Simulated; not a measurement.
**Molecular dynamics, with input and output: Al2NH5 (part 1 of 3)**

Al2NH5, computed with RKS BLYP-d4/def2-SVP.

The geometry comes from this level: PBE0-D4/def2-TZVP. Figures and captions count atoms from 1; the log counts them from 0 in places.

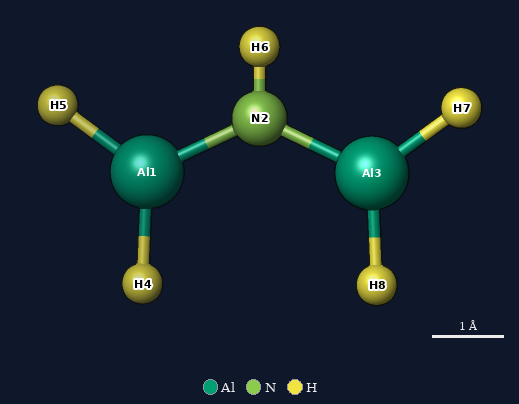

Fig. 1: The structure as given in the input (ball-and-stick view, seen at a tilt; atoms are numbered from 1 in the order of the input). Sticks mark near contacts. Bond lengths as drawn: Al–H 1.58 to 1.59 Å, Al–N 1.79 Å and H–N 1.01 Å.

Summary

| quantity | value |
| --- | --- |
| outcome | finished |
| mean temperature over the second half | 1191 K |
| trajectory | 50 steps, 25 fs |
| ensemble | nvt_langevin |
| temperature in the input | 1500 K |
| time step | 0.5 fs |
| potential energy (last step) | −14760.1677 eV |
| mean-field energy (last step) | −14759.8856 eV |
| dispersion energy (last step) | −0.2821 eV |
| SCF solution under orbital rotations (last step) | stable |
| largest force (length of the vector) (last step) | 1.926 eV/Å |
| dipole moment (last step) | 1.17 D |
| hardware | 2 threads of Intel Xeon @ 2.80GHz, 23 GiB of memory available, shared host |
| wall time | 44 s (CPU time 83 s) |
| peak memory | 0.35 GiB |

So short a trajectory is not equilibrated. The logged temperature at the start can lie below the typed one, since it is counted over all degrees of freedom.

The input
```yaml
crystal:
  periodic: [false, false, false]
  atoms:
    - {symbol: Al, position_ang: [-1.142599, 1.021175, -0.500219]}
    - {symbol: N, position_ang: [0.447310, 0.413191, 0.039025]}
    - {symbol: Al, position_ang: [0.944793, -1.248403, 0.463120]}
    - {symbol: H, position_ang: [-2.321139, -0.025100, -0.641702]}
    - {symbol: H, position_ang: [-1.307226, 2.566855, -0.812142]}
    - {symbol: H, position_ang: [1.175065, 1.114920, 0.115352]}
    - {symbol: H, position_ang: [2.442181, -1.509341, 0.913970]}
    - {symbol: H, position_ang: [-0.146187, -2.390397, 0.366797]}
basis:
  gaussian: {orbitals: def2-SVP}
hamiltonian: {xc: {name: BLYP}, dispersion: d4}
md: {timestep: 0.5 fs, n_steps: 50, ensemble: nvt_langevin, temperature: 1500, initial_velocities: maxwell_boltzmann, friction: 0.01, seed: 830}
```

Command:
```bash
dft run in.yaml --threads 2 --pin off --events-out ev --progress --plain --max-ram 4352MiB
```

Log
```
Functional definition: BLYP
  name "BLYP"
  cite "Becke, Phys. Rev. A 38, 3098 (1988) doi:10.1103/PhysRevA.38.3098"
  cite "Lee, Yang & Parr, Phys. Rev. B 37, 785 (1988) doi:10.1103/PhysRevB.37.785"
  parameter beta = 0.0042
  parameter a = 0.04918
  parameter b = 0.132
  parameter c = 0.2533
  parameter d = 0.349
  exchange = b88_x(beta = beta)
  correlation = lyp_c(a = a, b = b, c = c, d = d)
848 factors; their error is unknown
mean field evaluation 1: about -14747.6701 eV, gradient 7.5e1 eV
mean field evaluation 2: about -14688.1579 eV, gradient 1.4e2 eV
mean field evaluation 4: about -14760.1478 eV, gradient 6.2e0 eV
mean field evaluation 8: about -14760.3157 eV, gradient 1.0e-1 eV
mean field evaluation 16: about -14760.2718 eV, gradient 2.1e-5 eV
mean field -14760.27182925 eV, -542.4299848535 hartree, gradient 2.1e-5 eV, S^2 0.000000; 0 other end points of the search recorded, 0 dependent functions left out
the calculation of the forces begins
reference -14760.27219885 eV, -542.4299984360 hartree; 19, 19 occupied and 56, 56 virtual orbitals, 848 factors
md step     0: t =     0.00 fs  T =  1312.5 K  F+E_penalty+E_count = -14760.57024435 eV  E_kin = 1.357230 eV  (25 SCF iters)
these checks for a lower state are left out or cut short: starts, cluster_reference, orbital_swaps, neighbouring_geometries, increment
848 factors; their error is unknown
mean field -14760.19599182 eV, -542.4271978791 hartree, gradient 1.2e-5 eV, S^2 0.000000; 0 other end points of the search recorded, 0 dependent functions left out
the calculation of the forces begins
reference -14760.19636035 eV, -542.4272114226 hartree; 19, 19 occupied and 56, 56 virtual orbitals, 848 factors
md step     1: t =     0.50 fs  T =  1182.0 K  F+E_penalty+E_count = -14760.49512287 eV  E_kin = 1.222311 eV  (26 SCF iters, 3 dispersion substeps)
[... from here on the SCF iterations and repeated set-up lines of each step are left out, up to the last step ...]
md step     2: t =     1.00 fs  T =   974.9 K  F+E_penalty+E_count = -14760.35441653 eV  E_kin = 1.008116 eV  (27 SCF iters, 3 dispersion substeps)
md step     3: t =     1.50 fs  T =   893.3 K  F+E_penalty+E_count = -14760.22144386 eV  E_kin = 0.923763 eV  (26 SCF iters, 3 dispersion substeps)
md step     4: t =     2.00 fs  T =   838.6 K  F+E_penalty+E_count = -14760.17215468 eV  E_kin = 0.867185 eV  (26 SCF iters, 3 dispersion substeps)
md step     5: t =     2.50 fs  T =   903.4 K  F+E_penalty+E_count = -14760.23483679 eV  E_kin = 0.934209 eV  (26 SCF iters, 3 dispersion substeps)
md step     6: t =     3.00 fs  T =  1053.3 K  F+E_penalty+E_count = -14760.34804967 eV  E_kin = 1.089243 eV  (26 SCF iters, 3 dispersion substeps)
md step     7: t =     3.50 fs  T =  1165.1 K  F+E_penalty+E_count = -14760.42106633 eV  E_kin = 1.204782 eV  (26 SCF iters, 3 dispersion substeps)
md step     8: t =     4.00 fs  T =  1169.6 K  F+E_penalty+E_count = -14760.41905924 eV  E_kin = 1.209448 eV  (27 SCF iters, 3 dispersion substeps)
md step     9: t =     4.50 fs  T =  1147.4 K  F+E_penalty+E_count = -14760.34772499 eV  E_kin = 1.186531 eV  (27 SCF iters, 3 dispersion substeps)
md step    10: t =     5.00 fs  T =   969.6 K  F+E_penalty+E_count = -14760.23417209 eV  E_kin = 1.002643 eV  (27 SCF iters, 3 dispersion substeps)
md step    11: t =     5.50 fs  T =   865.3 K  F+E_penalty+E_count = -14760.11138268 eV  E_kin = 0.894757 eV  (27 SCF iters, 3 dispersion substeps)
md step    12: t =     6.00 fs  T =   815.6 K  F+E_penalty+E_count = -14760.00076882 eV  E_kin = 0.843396 eV  (27 SCF iters, 3 dispersion substeps)
md step    13: t =     6.50 fs  T =   778.5 K  F+E_penalty+E_count = -14759.91746348 eV  E_kin = 0.805007 eV  (28 SCF iters, 3 dispersion substeps)
md step    14: t =     7.00 fs  T =   743.8 K  F+E_penalty+E_count = -14759.87040462 eV  E_kin = 0.769134 eV  (27 SCF iters, 3 dispersion substeps)
md step    15: t =     7.50 fs  T =   796.6 K  F+E_penalty+E_count = -14759.85393230 eV  E_kin = 0.823727 eV  (27 SCF iters, 3 dispersion substeps)
md step    16: t =     8.00 fs  T =   821.3 K  F+E_penalty+E_count = -14759.86065332 eV  E_kin = 0.849239 eV  (27 SCF iters, 3 dispersion substeps)
md step    17: t =     8.50 fs  T =   789.7 K  F+E_penalty+E_count = -14759.89258602 eV  E_kin = 0.816588 eV  (28 SCF iters, 3 dispersion substeps)
md step    18: t =     9.00 fs  T =   864.1 K  F+E_penalty+E_count = -14759.94249248 eV  E_kin = 0.893578 eV  (27 SCF iters, 3 dispersion substeps)
md step    19: t =     9.50 fs  T =   952.0 K  F+E_penalty+E_count = -14759.98669946 eV  E_kin = 0.984428 eV  (27 SCF iters, 3 dispersion substeps)
md step    20: t =    10.00 fs  T =   888.6 K  F+E_penalty+E_count = -14760.00004606 eV  E_kin = 0.918842 eV  (27 SCF iters, 3 dispersion substeps)
md step    21: t =    10.50 fs  T =   919.5 K  F+E_penalty+E_count = -14759.97030137 eV  E_kin = 0.950820 eV  (26 SCF iters, 3 dispersion substeps)
md step    22: t =    11.00 fs  T =   885.3 K  F+E_penalty+E_count = -14759.89173439 eV  E_kin = 0.915487 eV  (25 SCF iters, 3 dispersion substeps)
md step    23: t =    11.50 fs  T =   809.4 K  F+E_penalty+E_count = -14759.79081559 eV  E_kin = 0.836940 eV  (25 SCF iters, 3 dispersion substeps)
md step    24: t =    12.00 fs  T =   796.7 K  F+E_penalty+E_count = -14759.72820729 eV  E_kin = 0.823890 eV  (25 SCF iters, 3 dispersion substeps)
md step    25: t =    12.50 fs  T =   766.1 K  F+E_penalty+E_count = -14759.74449049 eV  E_kin = 0.792211 eV  (25 SCF iters, 3 dispersion substeps)
md step    26: t =    13.00 fs  T =   895.2 K  F+E_penalty+E_count = -14759.82988713 eV  E_kin = 0.925680 eV  (27 SCF iters, 3 dispersion substeps)
md step    27: t =    13.50 fs  T =   975.2 K  F+E_penalty+E_count = -14759.93050316 eV  E_kin = 1.008384 eV  (27 SCF iters, 3 dispersion substeps)
md step    28: t =    14.00 fs  T =  1069.3 K  F+E_penalty+E_count = -14760.00199806 eV  E_kin = 1.105746 eV  (28 SCF iters, 3 dispersion substeps)
md step    29: t =    14.50 fs  T =  1106.6 K  F+E_penalty+E_count = -14760.02648739 eV  E_kin = 1.144266 eV  (27 SCF iters, 3 dispersion substeps)
md step    30: t =    15.00 fs  T =  1152.5 K  F+E_penalty+E_count = -14760.01250247 eV  E_kin = 1.191743 eV  (27 SCF iters, 3 dispersion substeps)
md step    31: t =    15.50 fs  T =  1092.1 K  F+E_penalty+E_count = -14759.97508074 eV  E_kin = 1.129269 eV  (27 SCF iters, 3 dispersion substeps)
md step    32: t =    16.00 fs  T =  1114.8 K  F+E_penalty+E_count = -14759.93056999 eV  E_kin = 1.152822 eV  (27 SCF iters, 3 dispersion substeps)
md step    33: t =    16.50 fs  T =  1139.3 K  F+E_penalty+E_count = -14759.89612474 eV  E_kin = 1.178082 eV  (27 SCF iters, 3 dispersion substeps)
md step    34: t =    17.00 fs  T =  1160.1 K  F+E_penalty+E_count = -14759.88538702 eV  E_kin = 1.199657 eV  (26 SCF iters, 3 dispersion substeps)
md step    35: t =    17.50 fs  T =  1132.6 K  F+E_penalty+E_count = -14759.90130217 eV  E_kin = 1.171235 eV  (26 SCF iters, 3 dispersion substeps)
md step    36: t =    18.00 fs  T =  1151.0 K  F+E_penalty+E_count = -14759.94038279 eV  E_kin = 1.190247 eV  (26 SCF iters, 3 dispersion substeps)
md step    37: t =    18.50 fs  T =  1202.6 K  F+E_penalty+E_count = -14760.00349232 eV  E_kin = 1.243618 eV  (26 SCF iters, 3 dispersion substeps)
md step    38: t =    19.00 fs  T =  1230.8 K  F+E_penalty+E_count = -14760.08430488 eV  E_kin = 1.272699 eV  (27 SCF iters, 3 dispersion substeps)
md step    39: t =    19.50 fs  T =  1344.9 K  F+E_penalty+E_count = -14760.17753518 eV  E_kin = 1.390703 eV  (27 SCF iters, 3 dispersion substeps)
md step    40: t =    20.00 fs  T =  1386.9 K  F+E_penalty+E_count = -14760.26633743 eV  E_kin = 1.434199 eV  (27 SCF iters, 3 dispersion substeps)
md step    41: t =    20.50 fs  T =  1494.7 K  F+E_penalty+E_count = -14760.32529028 eV  E_kin = 1.545666 eV  (27 SCF iters, 3 dispersion substeps)
md step    42: t =    21.00 fs  T =  1550.8 K  F+E_penalty+E_count = -14760.32784293 eV  E_kin = 1.603648 eV  (27 SCF iters, 3 dispersion substeps)
md step    43: t =    21.50 fs  T =  1426.0 K  F+E_penalty+E_count = -14760.24113713 eV  E_kin = 1.474566 eV  (27 SCF iters, 3 dispersion substeps)
md step    44: t =    22.00 fs  T =  1276.7 K  F+E_penalty+E_count = -14760.07060060 eV  E_kin = 1.320242 eV  (26 SCF iters, 3 dispersion substeps)
md step    45: t =    22.50 fs  T =  1115.5 K  F+E_penalty+E_count = -14759.90161020 eV  E_kin = 1.153496 eV  (26 SCF iters, 3 dispersion substeps)
md step    46: t =    23.00 fs  T =  1120.0 K  F+E_penalty+E_count = -14759.83907857 eV  E_kin = 1.158143 eV  (26 SCF iters, 3 dispersion substeps)
md step    47: t =    23.50 fs  T =  1166.2 K  F+E_penalty+E_count = -14759.90936827 eV  E_kin = 1.205930 eV  (26 SCF iters, 3 dispersion substeps)
md step    48: t =    24.00 fs  T =  1288.5 K  F+E_penalty+E_count = -14760.05307694 eV  E_kin = 1.332454 eV  (26 SCF iters, 3 dispersion substeps)
md step    49: t =    24.50 fs  T =  1282.8 K  F+E_penalty+E_count = -14760.15687119 eV  E_kin = 1.326471 eV  (26 SCF iters, 3 dispersion substeps)
these checks for a lower state are left out or cut short: starts, cluster_reference, orbital_swaps, neighbouring_geometries, increment
848 factors; their error is unknown
mean field -14759.88520243 eV, -542.4157765799 hartree, gradient 1.8e-5 eV, S^2 0.000000; 0 other end points of the search recorded, 0 dependent functions left out
the calculation of the forces begins
reference -14759.88558044 eV, -542.4157904715 hartree; 19, 19 occupied and 56, 56 virtual orbitals, 848 factors
848 factors; their error is unknown
mean field evaluation 416: about -14759.9289 eV, gradient 4.1e-2 eV
mean field -14759.88520243 eV, -542.4157765799 hartree, gradient 1.7e-5 eV, S^2 0.000000; 1 other end points of the search recorded, 0 dependent functions left out
the calculation of the forces begins
reference -14759.88558044 eV, -542.4157904715 hartree; 19, 19 occupied and 56, 56 virtual orbitals, 848 factors
md step    50: t =    25.00 fs  T =  1314.2 K  F+E_penalty+E_count = -14760.16728924 eV  E_kin = 1.358990 eV  (26 SCF iters, 3 dispersion substeps)
```

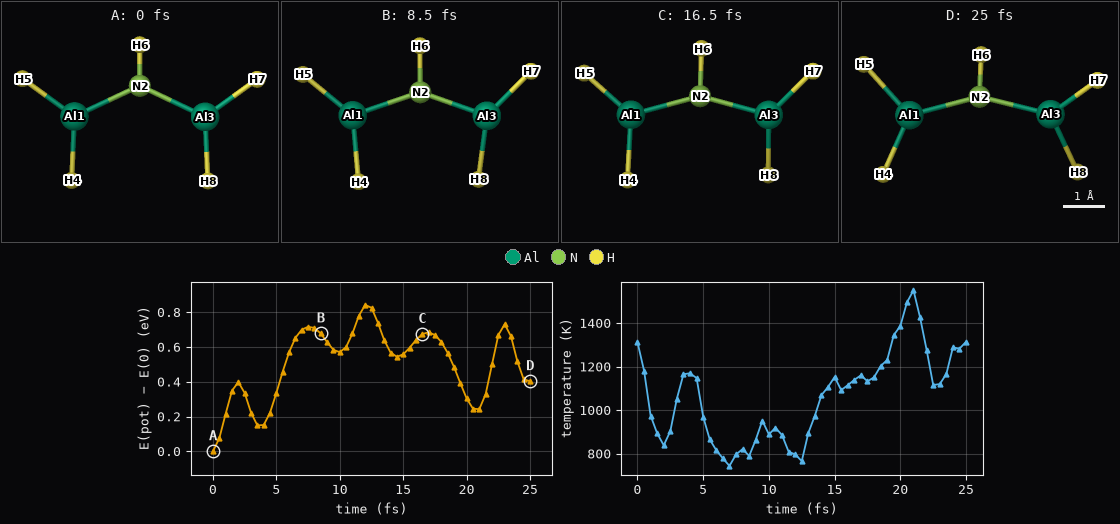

Fig. 2: Frames of the molecular dynamics (ball-and-stick, seen on its broad side) above the curves, on which the letters mark them. The trajectory kept here has 51 frames over 25 fs. The temperature starts at 1312 K, ranges from 744 to 1551 K and averages 1191 K over the second half. The potential energy ends 0.403 eV above its first value. After an unweighted best fit of the last frame on the first, the root-mean-square displacement is 0.49 Å, and H8 has moved furthest (0.87 Å).

```
Total energy: -14760.16766725 eV, -542.4261569704 hartree
Atom 0 at    -1.128269     1.229024    -0.310218 Å, force    -0.618551     1.310272    -0.635518 eV/Å
Atom 1 at     0.308722     0.186437    -0.102517 Å, force     0.962992    -0.176469    -0.015026 eV/Å
Atom 2 at     1.096976    -1.336983     0.480695 Å, force    -1.000609    -1.640803     0.132176 eV/Å
Atom 3 at    -2.646601     0.923746     0.094475 Å, force     0.236221    -0.271222     0.106638 eV/Å
Atom 4 at    -0.895930     2.730170    -1.055313 Å, force     0.046104    -0.900597     0.443441 eV/Å
Atom 5 at     1.131453     0.732475    -0.426865 Å, force    -0.161757     0.256426     0.052328 eV/Å
Atom 6 at     2.553134    -1.543328     1.018399 Å, force     0.486646     0.510351    -0.015446 eV/Å
Atom 7 at     0.337644    -2.832195     0.490180 Å, force     0.048954     0.912042    -0.068593 eV/Å
Dipole moment:     0.200809     0.134211    -0.026636 e Å
```

Trajectory as extended XYZ (Å, eV, eV/Å), 51 frames, from step=0 to step=50
```
8
Properties=species:S:1:pos:R:3:forces:R:3 step=0 time_fs=0.0 energy=-14760.57024 temperature=1312.5
Al   -1.1426    1.0212   -0.5002   -0.4929   0.1921  -0.1678
N     0.4473    0.4132    0.0390   -0.1286  -0.1240  -0.0134
Al    0.9448   -1.2484    0.4631    0.1577  -0.5153   0.1325
H    -2.3211   -0.0251   -0.6417   -0.0729  -0.0633  -0.0086
H    -1.3072    2.5669   -0.8121   -0.0015   0.1046  -0.0186
H     1.1751    1.1149    0.1154    0.5024   0.4845   0.0526
H     2.4422   -1.5093    0.9140    0.1018  -0.0078   0.0292
H    -0.1462   -2.3904    0.3668   -0.0661  -0.0707  -0.0060
8
Properties=species:S:1:pos:R:3:forces:R:3 step=1 time_fs=0.5 energy=-14760.49512 temperature=1182.0
Al   -1.1434    1.0257   -0.4965   -0.4368   0.1173  -0.1554
N     0.4444    0.4073    0.0342   -1.5804  -1.4820  -0.1610
Al    0.9477   -1.2492    0.4620    0.0123  -0.6596   0.1049
H    -2.3114   -0.0252   -0.6161   -0.1684  -0.0899  -0.0270
H    -1.2929    2.5652   -0.8229   -0.0184   0.1600  -0.0256
H     1.1408    1.0820    0.1128    2.0357   1.9531   0.2140
H     2.4515   -1.4922    0.9096    0.0610  -0.0294   0.0266
H    -0.1625   -2.3916    0.3559    0.0951   0.0303   0.0236
8
Properties=species:S:1:pos:R:3:forces:R:3 step=2 time_fs=1.0 energy=-14760.35442 temperature=974.9
Al   -1.1439    1.0301   -0.4929   -0.3955   0.0137  -0.1405
N     0.4418    0.4011    0.0297   -3.0737  -2.8870  -0.3328
Al    0.9504   -1.2504    0.4613   -0.1007  -0.7682   0.0786
H    -2.3019   -0.0270   -0.5910   -0.2480  -0.1012  -0.0421
H    -1.2785    2.5623   -0.8330   -0.0358   0.2290  -0.0371
H     1.1107    1.0559    0.1087    3.6006   3.4690   0.3956
H     2.4600   -1.4755    0.9054    0.0267  -0.0538   0.0261
H    -0.1782   -2.3900    0.3448    0.2264   0.0985   0.0521
8
Properties=species:S:1:pos:R:3:forces:R:3 step=3 time_fs=1.5 energy=-14760.22144 temperature=893.3
Al   -1.1444    1.0343   -0.4893   -0.3683  -0.0900  -0.1256
N     0.4387    0.3942    0.0256   -4.1233  -3.8765  -0.4561
Al    0.9530   -1.2520    0.4608   -0.1802  -0.8555   0.0577
H    -2.2944   -0.0285   -0.5660   -0.3130  -0.1033  -0.0539
H    -1.2656    2.5595   -0.8424   -0.0500   0.2939  -0.0492
H     1.0899    1.0382    0.1033    4.7123   4.5654   0.5235
H     2.4690   -1.4593    0.9019   -0.0170  -0.0781   0.0226
H    -0.1935   -2.3863    0.3333    0.3396   0.1441   0.0810
```
